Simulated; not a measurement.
# KCl (Sylvite, Fm-3m): from the cell to its phonons, part 2 of 3

Task: relax KCl (Sylvite, Fm-3m), then find its harmonic phonons.

DFT PBE, scalar-relativistic, plane waves, PAW.

So far. Step 3 (Relaxing to small forces for the phonons): The forces vanish by symmetry and the pressure is 0.000 GPa, within the tolerances set. The cell now holds 32.49 Å³/atom. The relaxed cell has a = 6.382 Å (conventional setting).

## 4. Modes at Γ

The zone centre comes first: it holds the modes that light can see, as far as symmetry allows. The response to a homogeneous field gives the Born charges and the dielectric tensor.

The input, input.yaml:

```yaml
crystal:
  lattice:
    - [0.0, 3.1908106043, 3.1908106043]
    - [3.1908106043, 0.0, 3.1908106043]
    - [3.1908106043, 3.1908106043, 0.0]
  atoms:
    - { symbol: K, position: [0.0, 0.0, 0.0] }
    - { symbol: Cl, position: [0.5, 0.5, 0.5] }
kpoints:
  mp_grid: { grid: [8, 8, 8] }
hamiltonian:
  xc: pbe
scf:
  occupations: { method: fixed }
output:
  eigenvalues: true
phonons:
  method: dfpt
  dielectric: true
  rigid_motions: translations
```

Command:

```console
$ dft run input.yaml --threads 4 --pin off --max-ram 7168MiB --backend cpu --events-out ev --progress --plain --runs-dir out
```

Numbers of over 12 decimals in the logs are rounded to 6 here.

Log:

```text
[...]
Crystal: 2 atoms, lattice volume = 64.973 Å³
Basis set: ecut = 420 eV, 1243 PW (Γ), exchange–correlation on 64×64×64 points (8 copies of the dense FFT grid, shifted against one another)
Bands: 12, of which v1, the nominal top of the filled ones, is band 8 counted from 1 (7 counted from 0)
Symmetry: 48 space group operations
k-points: 59 of 512 (irreducible under 8 space group operations, time reversal used)
[...]
SCF iter   1: F=—  HF=-2621.226244 eV  |F-HF|=—  |Δ(HF+E_count)|=         —  Δρ=2.37e-4  dr2=3.13e-5  ethr=1.77e-3  ⟨swp⟩=5.0  Hψ=3854  notcnv=0  defer=98
[...]
SCF iter   6: F=-2621.226109 eV  HF=-2621.226109 eV  |F-HF|=1.77e-11  |Δ(HF+E_count)|=   4.70e-9  Δρ=1.47e-7  dr2=6.04e-12  ethr=1.00e-12  ⟨swp⟩=6.8  Hψ=5039  notcnv=0
SCF 1 converged in 6 iterations: F = -2621.226109 eV  dr2 = 6.04e-12
[...]
DFPT response loops at Γ: preconditioner auto → none (the input reference at scf.mixing.eps_inf says where Resta's filter doesn't serve); β = 0.50; Broyden in place of MSR1
SCF converged after 6 iterations
Free energy (F): -2621.226109 eV
[...]
Internal energy: -2621.226109 eV  (E = F + TS)
E sigma→0 (E₀):  -2621.226109 eV
Fermi energy:    0.581132 eV
[...]
--- Band table (eV; the first three rows and the last of 59) ---
  k-point 0: bands = [... 4 lower, -10.1753, 0.5811, 0.5811, 0.5811, 5.6282, 8.9180, 8.9180, 8.9180]
  k-point 1: bands = [... 4 lower, -10.1402, 0.4046, 0.5357, 0.5357, 5.9876, 8.7988, 9.1040, 9.1040]
  k-point 2: bands = [... 4 lower, -10.0605, 0.0349, 0.4297, 0.4297, 6.8471, 8.6835, 9.6315, 9.6315]
  k-point 58: bands = [... 4 lower, -10.0944, 0.1314, 0.1314, 0.1326, 8.5443, 8.5443, 9.8280, 10.2459]
--- Phonons (Γ-DFPT): 2 representative perturbations + reference, on 59 of 512 k-points (Σ response iterations 6) ---
  k mesh reduced under 8 symmetry operations, with k and −k counted as one. Each operation leaves every solved perturbation unchanged. A smaller set is not considered because the run solves the response to a homogeneous field
  ASR residual: 3.723e-5 → 0.000e0 eV/Å²; symmetrization residual: 3.495e-6 eV/Å²
  ASR residual per site (eV/Å²): 1.68e-5 3.72e-5
  Γ frequencies (cm⁻¹): 0.00 0.00 0.00 125.39 125.39 125.39
  ε∞ (high-frequency dielectric tensor):
        2.281526    -0.000000    -0.000000
        0.000000     2.281526    -0.000000
        0.000000    -0.000000     2.281526
  ε⁰ (static dielectric tensor: ions relaxed, cell fixed):
        5.587455    -0.000000    -0.000000
        0.000000     5.587455    -0.000000
       -0.000000    -0.000000     5.587455
  ε⁰ − ε∞ (ionic part):
        3.305930    -0.000000    -0.000000
       -0.000000     3.305930     0.000000
       -0.000000     0.000000     3.305930
  softest optical mode at Γ: 125.39 cm⁻¹; the repairs (sum rule, projections) moved no ω² at Γ by more than (0.67 cm⁻¹)²
  Born effective charges Z* (e; rows j = field, columns β = displacement):
    site 0:
         1.12964   -0.00000    0.00000
         0.00000    1.12964    0.00000
         0.00000   -0.00000    1.12964
    site 1:
        -1.12964    0.00000    0.00000
         0.00000   -1.12964   -0.00000
         0.00000    0.00000   -1.12964
  Z* charge neutrality: 4.084e-5 e pre-enforcement
  k-mesh period / interband length: 36.1 Å / 1.18 Å = 30.66 at k = (0.0000, 0.0000, 0.0000), direct gap 5.047 eV — 14 or more, which is no proof of convergence
  optical modes at Γ without the LO–TO term, one row a degenerate level:
      ω (cm⁻¹)  modes    IR ((D/Å)²/amu)
        125.39      3             4.7504
  optical modes at Γ + LO–TO along q̂ = [1.0000, 0.0000, 0.0000]:
      ω (cm⁻¹)  modes    IR ((D/Å)²/amu)
        125.39      2             3.1669
        196.23      1             1.5835
  optical modes at Γ + LO–TO along q̂ = [0.0000, 1.0000, 0.0000]:
      ω (cm⁻¹)  modes    IR ((D/Å)²/amu)
        125.39      2             3.1669
        196.23      1             1.5835
  optical modes at Γ + LO–TO along q̂ = [0.0000, 0.0000, 1.0000]:
      ω (cm⁻¹)  modes    IR ((D/Å)²/amu)
        125.39      2             3.1669
        196.23      1             1.5835
```

Wall time 5.3 s (4 threads of Arm Neoverse V1, shared host); peak memory 0.47 GiB.

Numbers from this step:

```yaml
sum_rule_residual_before_enforcement: 3.72e-5 eV/Å²
miss_of_the_charge_sum_rule: 4.08e-5 e
point_group: m-3m
highest_optical_mode_at_the_zone_centre_no_lo_to_term: 125.4 cm⁻¹
lowest_optical_zone_centre_mode: 125.4 cm⁻¹
mean_high_frequency_dielectric_constant: 2.281
largest_born_charge_third_of_the_trace: 1.130 e
mean_static_dielectric_constant: 5.588
top_of_the_zone_centre_spectrum_with_the_field: 196.2 cm⁻¹
```

Without the LO-TO term. Patterns of degenerate modes are one choice out of their space. The modes at Γ (shares of kinetic energy by element, %):

```csv
mode,frequency (cm⁻¹),symmetry,K %,Cl %
1,0.0,acoustic,52,48
2,0.0,acoustic,52,48
3,0.0,acoustic,52,48
4,125.4,T1u,48,52
5,125.4,T1u,48,52
6,125.4,T1u,48,52
```

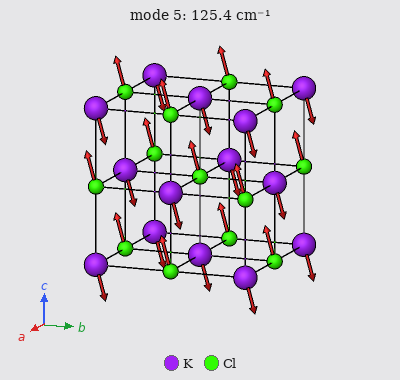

Displacement patterns of mode 5 at Γ; arrows are exaggerated. Some periodic images of atoms are drawn too.

Optical modes at the zone centre, without and with the macroscopic field of the longitudinal modes; each column is sorted by frequency, so a row need not hold one and the same mode. Modes with and without the field, by row:

```
rank among optical modes  no field (cm⁻¹)  q along (1, 0, 0) (cm⁻¹)
                       1            125.4                     125.4
                       2            125.4                     125.4
                       3            125.4                     196.2
```

Born charge (rows field, columns displacement) (e), principal values of the symmetric part by kind of site:

```csv
atom,atoms with these values,low,middle,high,mean
K1,1,1.13,1.13,1.13,1.13
Cl2,1,-1.13,-1.13,-1.13,-1.13
```

In full for K1:

```
1.13 0.00 0.00
0.00 1.13 0.00
0.00 0.00 1.13
```

High-frequency dielectric tensor:

```
2.28 0.00 0.00
0.00 2.28 0.00
0.00 0.00 2.28
```

Static dielectric tensor (ions relaxed, fixed cell):

```
5.59 0.00 0.00
0.00 5.59 0.00
0.00 0.00 5.59
```

Transverse modes. Infrared lines, with heights relative to the strongest:

| position (cm⁻¹) | label | relative intensity |
| --- | --- | --- |
| 125 | T1u | 100 |

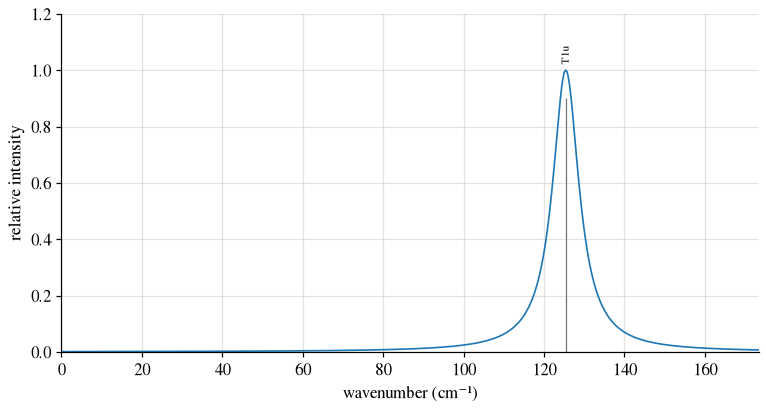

The infrared spectrum, broadened with Lorentzians of width 8 cm⁻¹; bars mark the lines.

Before it was imposed, the acoustic sum rule was missed by 3.7e-5 eV/Å² and the charge sum rule by 4.1e-5 e. Small misses are needed for a sound result but don't prove that mesh and cutoff are converged. The lowest optical mode is real, 125 cm⁻¹.

## 5. Response at finite wavevector

Stability and thermal properties need the whole zone. Linear response on a 4×4×4 q mesh gives force constants as far as a supercell of that size would, and the tensors from the zone-centre run are typed in so that the long-range dipole term is interpolated apart.

input.yaml, the sections that differ from step 4:

```yaml
phonons:
  method: dfpt
  qmesh: [4, 4, 4]
  temperatures: { t_max: 1000, t_step: 50 }
  qpath:
    path:
      - [[0.0, 0.0, 0.0], [0.5, 0.0, 0.5], [0.625, 0.25, 0.625]]
      - [[0.375, 0.375, 0.75], [0.0, 0.0, 0.0], [0.5, 0.5, 0.5], [0.5, 0.25, 0.75], [0.5, 0.0, 0.5]]
    npoints: 10
  non_analytic_term:
    high_frequency_dielectric_tensor: [[2.2815, 0.0, 0.0], [0.0, 2.2815, 0.0], [0.0, 0.0, 2.2815]]
    born_effective_charges:
      - { species: K, tensor: [[1.1296, 0.0, 0.0], [0.0, 1.1296, 0.0], [0.0, 0.0, 1.1296]] }
      - { species: Cl, tensor: [[-1.1296, 0.0, 0.0], [0.0, -1.1296, 0.0], [0.0, 0.0, -1.1296]] }
    source: "zone-centre run at this cell"
# crystal, kpoints, hamiltonian, scf, output: as in step 4
```

Log:

```text
[...]
Crystal: 2 atoms, lattice volume = 64.973 Å³
Basis set: ecut = 420 eV, 1243 PW (Γ), exchange–correlation on 64×64×64 points (8 copies of the dense FFT grid, shifted against one another)
Bands: 12, of which v1, the nominal top of the filled ones, is band 8 counted from 1 (7 counted from 0)
Symmetry: 48 space group operations
k-points: 29 of 512
[...]
SCF iter   1: F=—  HF=-2621.226245 eV  |F-HF|=—  |Δ(HF+E_count)|=         —  Δρ=2.40e-4  dr2=3.24e-5  ethr=1.77e-3  ⟨swp⟩=4.8  Hψ=1885  notcnv=0  defer=48
[...]
SCF iter   7: F=-2621.226109 eV  HF=-2621.226109 eV  |F-HF|=4.55e-13  |Δ(HF+E_count)|=  2.83e-10  Δρ=3.73e-8  dr2=9.77e-13  ethr=1.00e-12  ⟨swp⟩=6.3  Hψ=2381  notcnv=0
SCF 1 converged in 7 iterations: F = -2621.226109 eV  dr2 = 9.77e-13
[...]
NSCF: frozen V_eff on 29 k-points
[...]
DFPT response loops at q = (0, 0, 0) (fractional): preconditioner auto → none (the input reference at scf.mixing.eps_inf says where Resta's filter doesn't serve); β = 0.50; Broyden in place of MSR1
[...]
SCF converged after 7 iterations
Free energy (F): -2621.226109 eV
[...]
Internal energy: -2621.226109 eV  (E = F + TS)
E sigma→0 (E₀):  -2621.226109 eV
Fermi energy:    0.581134 eV
[...]
--- Band table (eV; the first three rows and the last of 29) ---
  k-point 0: bands = [... 4 lower, -10.1753, 0.5811, 0.5811, 0.5811, 5.6282, 8.9180, 8.9180, 8.9180]
  k-point 1: bands = [... 4 lower, -10.1402, 0.4046, 0.5357, 0.5357, 5.9876, 8.7988, 9.1040, 9.1040]
  k-point 2: bands = [... 4 lower, -10.0605, 0.0349, 0.4297, 0.4297, 6.8471, 8.6835, 9.6315, 9.6315]
  k-point 28: bands = [... 4 lower, -10.0944, 0.1315, 0.1315, 0.1326, 8.5443, 8.5443, 9.8280, 10.2459]
--- Phonons (Γ-DFPT): 2 representative perturbations + reference (Σ response iterations 6) ---
  ASR residual: 5.198e-5 → 0.000e0 eV/Å²; symmetrization residual: 3.511e-6 eV/Å²
  ASR residual per site (eV/Å²): 1.03e-5 5.20e-5
  Γ frequencies (cm⁻¹): 0.00 0.00 0.00 125.39 125.39 125.39
--- Phonons (arbitrary-q DFPT): 8 irreducible q on the 4×4×4 mesh ---
  q = [0.0000, 0.0000, 0.0000] (star 1, of the zone-centre solve; hermiticity 6.53e-6, symmetrization 4.43e-13): -0.00 0.00 0.00 125.39 125.39 125.39
  q = [0.0000, 0.0000, 0.2500] (star 8, 2 solved perturbations on 288 of 512 k-point pairs; hermiticity 2.56e-6, symmetrization 1.03e-12): 54.38 54.38 79.74 118.73 118.73 183.83
[...]
q = [0.0000, 0.2500, 0.2500] (star 6, 4 solved perturbations in 528 linear systems a pass and spin channel, the states on 164 of 512 k-point pairs; hermiticity 9.17e-7, symmetrization 1.79e-13): 42.96 42.96 99.21 127.56 127.56 158.80
[...]
sum rule: each row above includes the acoustic sum rule's correction from the zone centre's row sums; it moved no ω² by more than (0.63 cm⁻¹)²
  mesh force constants: q→R imaginary residual 4.07e-18; ASR residual 5.198e-5 → 0.000e0 eV/Å²; symmetrization residual 2.442e-15 eV/Å²
  interpolated dispersion: 63 rows × 6 modes
  density of states and harmonic sums: on the 20×20×20 q-mesh, interpolated from the force constants of a 4×4×4 supercell (with the dipole–dipole term of supplied tensors)
  largest difference from the sums on the solved wave vectors: F 1.36e-2 eV, S 1.76e-5 and C_V 4.00e-6 eV/K
  zero-point energy: 0.039790 eV/cell   skipped modes (ω ≤ 0): 3   left out of the sums: 6.25e-5 of the cell's modes: C_V's classical limit lies that fraction below 3 k_B per atom; for a crystal, a wire or a layer, F and S can be off by more, and a phonons.interpolated_qmesh denser along its periods is the remedy for the sampling
```

It took 74 s on 4 threads; peak memory 1.1 GiB; 4.8 min of CPU time.

This step gave:

```yaml
sum_rule_residual_before_enforcement: 5.20e-5 eV/Å²
lowest_frequency_on_the_path: 0 cm⁻¹
highest_frequency_on_the_path_or_at_a_solved_wavevector: 196.2 cm⁻¹
mean_frequency: 107 cm⁻¹
debye_temperature_second_moment: 207 K
logarithmic_mean_frequency: 101.5 cm⁻¹
lowest_mode_on_the_q_mesh_acoustic_modes_at_gamma_apart: 42.96 cm⁻¹
zero_point_energy_per_atom: 19.9 meV
heat_capacity_at_300_k: 24.36 J/(mol atoms K)
vibrational_entropy_at_300_k: 43.19 J/(mol atoms K)
```

Frequencies (cm⁻¹) solved at each irreducible wavevector; negative means imaginary. Frequencies by wavevector, by row:

```
q in reciprocal lattice units  star  mode 1  mode 2  mode 3  mode 4  mode 5  mode 6
                        0 0 0     1       0       0       0   125.4   125.4   125.4
                     0 0 0.25     8    54.4    54.4    79.7   118.7   118.7   183.8
                     0 0 -0.5     4    91.6    91.6    99.9    99.9   143.2   146.3
                  0 0.25 0.25     6      43      43    99.2   127.6   127.6   158.8
                  0 0.25 -0.5    24    70.5    90.3   104.7     120   128.1   141.5
                 0 0.25 -0.25    12    69.8    90.2   100.8   114.5   130.2   150.8
                  0 -0.5 -0.5     3    59.6    59.6     107   129.6   129.6     136
              0.25 -0.5 -0.25     6    87.6    87.6   105.7   112.8   132.8   132.8
```

Interpolated from a 4×4×4 q mesh, with the LO-TO term (at Γ the limit along the path; where Γ stands inside the path, tables give the limit on arrival). The phonon branches at the labelled points (cm⁻¹):

| point | branch 1 | branch 2 | branch 3 | branch 4 | branch 5 | branch 6 |
| --- | --- | --- | --- | --- | --- | --- |
| Γ | 0 | 0 | 0 | 125 | 125 | 196 |
| X | 60 | 60 | 107 | 130 | 130 | 136 |
| U | 73 | 97 | 98 | 120 | 132 | 134 |
| jump to K | 73 | 97 | 98 | 120 | 132 | 134 |
| Γ | 0 | 0 | 0 | 125 | 125 | 196 |
| L | 92 | 92 | 100 | 100 | 143 | 146 |
| W | 88 | 88 | 106 | 113 | 133 | 133 |
| X | 60 | 60 | 107 | 130 | 130 | 136 |

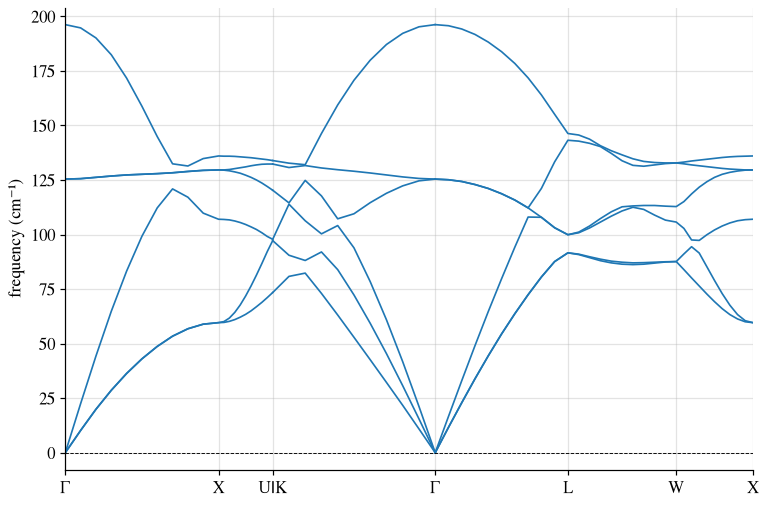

Phonon branches along the path.

The phonon density of states has structure finer than the step of the table below, so its rows give means over 10 cm⁻¹, whole bins alone (the curve runs from 1 to 197 cm⁻¹). Peaks (cm⁻¹: height): 83.0: 0.0598, 91.0: 0.0928, 103.0: 0.0891, 131.0: 0.131.

Tetrahedra on a 20×20×20 mesh, mean over bins of 2 cm-1. Interpolated from a 4×4×4 q mesh. Table of phonon density of states by wavenumber; means over each step:

```
wavenumber (cm⁻¹)  phonon density of states (1/cm⁻¹/cell)
               10                                  4.0e-4
               20                                 0.00182
               30                                 0.00454
               40                                 0.00911
               50                                  0.0167
               60                                  0.0318
               70                                  0.0411
               80                                  0.0498
               90                                  0.0576
              100                                  0.0477
              110                                  0.0638
              120                                  0.0813
              130                                   0.114
              140                                  0.0314
              150                                  0.0164
              160                                  0.0122
              170                                 0.00944
              180                                 0.00698
              190                                 0.00393
```

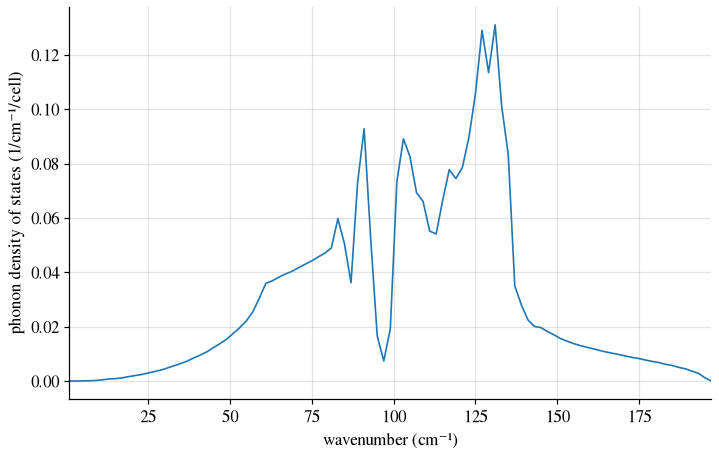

Phonon density of states, plotted against wavenumber.

The partial phonon density of states has structure finer than the step of the table below, so its rows give means over 10 cm⁻¹, whole bins alone (the curve runs from -10 to 211 cm⁻¹). Peaks (cm⁻¹: height): Cl 74.9: 0.0204, 102.7: 0.0501, 130.5: 0.0646; K 91.5: 0.0475, 127.7: 0.0566.

Phonopy on the run's constants, 15x15x15 mesh, Gaussian sigma 2.0 cm-1. Interpolated from a 4×4×4 q mesh. Table of partial phonon density of states by wavenumber; means over each step; values in 1/cm⁻¹/cell:

| wavenumber (cm⁻¹) | Cl | K |
| --- | --- | --- |
| 0 | 4.1e-5 | 4.5e-5 |
| 10 | 2.3e-4 | 2.5e-4 |
| 20 | 8.6e-4 | 9.5e-4 |
| 30 | 0.00213 | 0.00238 |
| 40 | 0.00445 | 0.00507 |
| 50 | 0.00761 | 0.00898 |
| 60 | 0.0145 | 0.0178 |
| 70 | 0.0177 | 0.0232 |
| 80 | 0.0185 | 0.0285 |
| 90 | 0.0158 | 0.0403 |
| 100 | 0.0308 | 0.0201 |
| 110 | 0.0369 | 0.0291 |
| 120 | 0.0426 | 0.0371 |
| 130 | 0.0610 | 0.0501 |
| 140 | 0.0211 | 0.0127 |
| 150 | 0.00857 | 0.00754 |
| 160 | 0.00633 | 0.00579 |
| 170 | 0.00508 | 0.00469 |
| 180 | 0.00369 | 0.00340 |
| 190 | 0.00207 | 0.00189 |
| 200 | 1.6e-4 | 1.4e-4 |

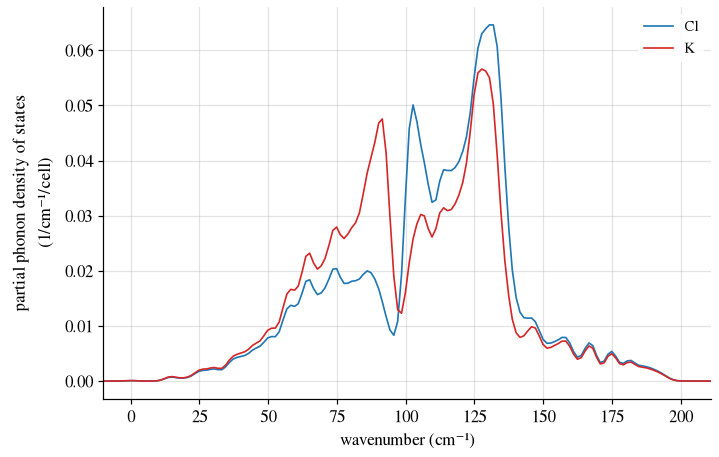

Partial phonon density of states, plotted against wavenumber.

Second derivatives of the energy by pair, one row for each kind of neighbour of each atom listed. Each entry sums the pair over the periodic images of the supercell that the q mesh stands for, and in a polar crystal it holds the long-range dipole part too. Force constants by pair, by row:

```
atom  neighbour  distance (Å)  third of the trace (eV/Å²)  along the pair's line (eV/Å²)
  K1     itself             0                       1.687                              –
  K1         Cl         3.191                     -0.2497                         -0.439
  K1          K         4.512                     -0.0092                        -0.2147
  K1         Cl         5.527                     2.00e-4                         0.0854
  K1          K         6.382                     -0.0286                        -0.1032
  K1         Cl         7.135                      0.0088                         0.0549
 Cl2     itself             0                       1.697                              –
 Cl2          K         3.191                     -0.2497                         -0.439
 Cl2         Cl         4.512                     -0.0137                        -0.1891
 Cl2          K         5.527                     2.00e-4                         0.0854
 Cl2         Cl         6.382                     -0.0202                        -0.0941
 Cl2          K         7.135                      0.0088                         0.0549
```

Harmonic thermodynamic functions per atom, from the density of states. Interpolated from a 4×4×4 q mesh. Thermodynamic functions, by row:

```
T (K)  F_vib (meV/atom)  S (J/mol-atom/K)  C_V (J/mol-atom/K)
    0              19.9                 0                   0
   50              18.9             6.366               12.29
  100             12.49             17.97               20.36
  200            -14.87             33.44               23.66
  300             -54.9             43.19               24.36
  400            -103.5             50.24               24.61
  500            -158.5             55.74               24.73
  600            -218.7             60.26               24.79
  700            -283.2             64.08               24.83
  800            -351.3              67.4               24.86
  900            -422.7             70.33               24.88
 1000              -497             72.95               24.89
```

Harmonic mean-square displacement, third of the trace. Interpolated from a 4×4×4 q mesh. Mean square displacements, by row:

```csv
T (K),K1 U_eq (Å²),Cl2 U_eq (Å²)
0,0.0047,0.00486
100,0.00968,0.00959
300,0.0264,0.02588
600,0.05229,0.05119
```

Symmetry leaves 8 wavevectors to solve. The lowest mode among them, the acoustic zeros apart, lies at q = (0, 0.25, 0.25) and is real, 43.0 cm⁻¹.

(Continued in part 3 of 3.)

[Logs are printed without paths, hosts, clocks, repeated set-up lines and the standing remarks that a program may print on its own settings, such as how far it seeks lower states.]

[Hosts, paths, dates, database ids (printed as entryN), source tags and the programs' standing remarks are cut or masked in the printed files.]
